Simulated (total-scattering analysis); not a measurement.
# Liquid ZnO: G(r) peak by peak

Liquid ZnO at 3220 K, in a periodic box of 432 atoms; classical molecular dynamics, Morse and Coulomb pair potential with partial charges (Pedone, Malavasi, Menziani, Cormack and Segre, J. Phys. Chem. B 110, 11780 (2006)). The density is 4.12 g/cm³. All curves are averages over 5.2 ps.

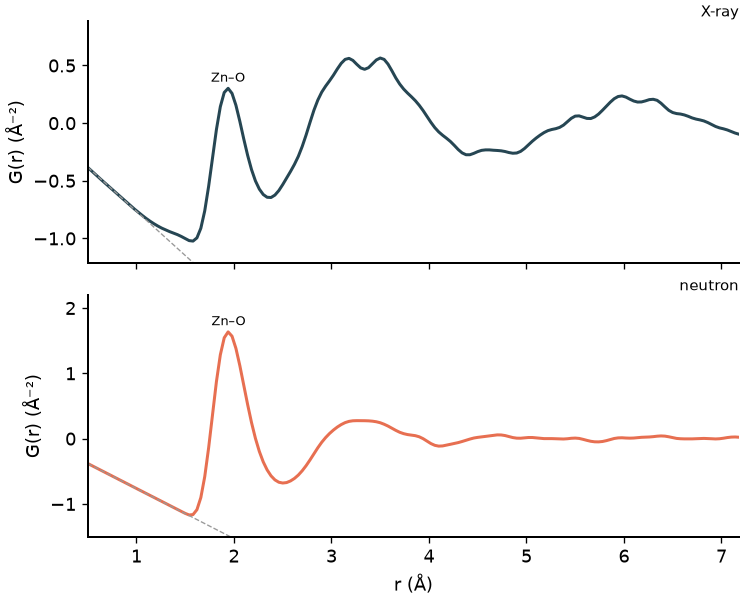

In the X-ray curve the peak at 1.94 Å comes mainly from Zn–O pairs. In the neutron curve the peak at 1.94 Å comes mainly from Zn–O pairs. X-rays bring out Zn–Zn (62 % of their weight at Q = 0, 24 % for neutrons), neutrons O–O (26 % against 4 %). Each Zn has 4.0 O neighbours up to 2.94 Å, the first minimum of that pair's own function. At small r no two atoms meet, and G(r) follows −4πρ₀r (dashed) with ρ₀ = 0.0609 atoms per Å³. Measured curves are checked by that slope. The curves include the broadening of a measurement up to Q = 30 Å⁻¹ with a Lorch window.

Values given without a source come from calculations.

Run time: 2.1 min on 1 thread of Arm Neoverse V1, shared host (LAMMPS, dynamics of 58264 steps in all, ZnO, 432 atoms).
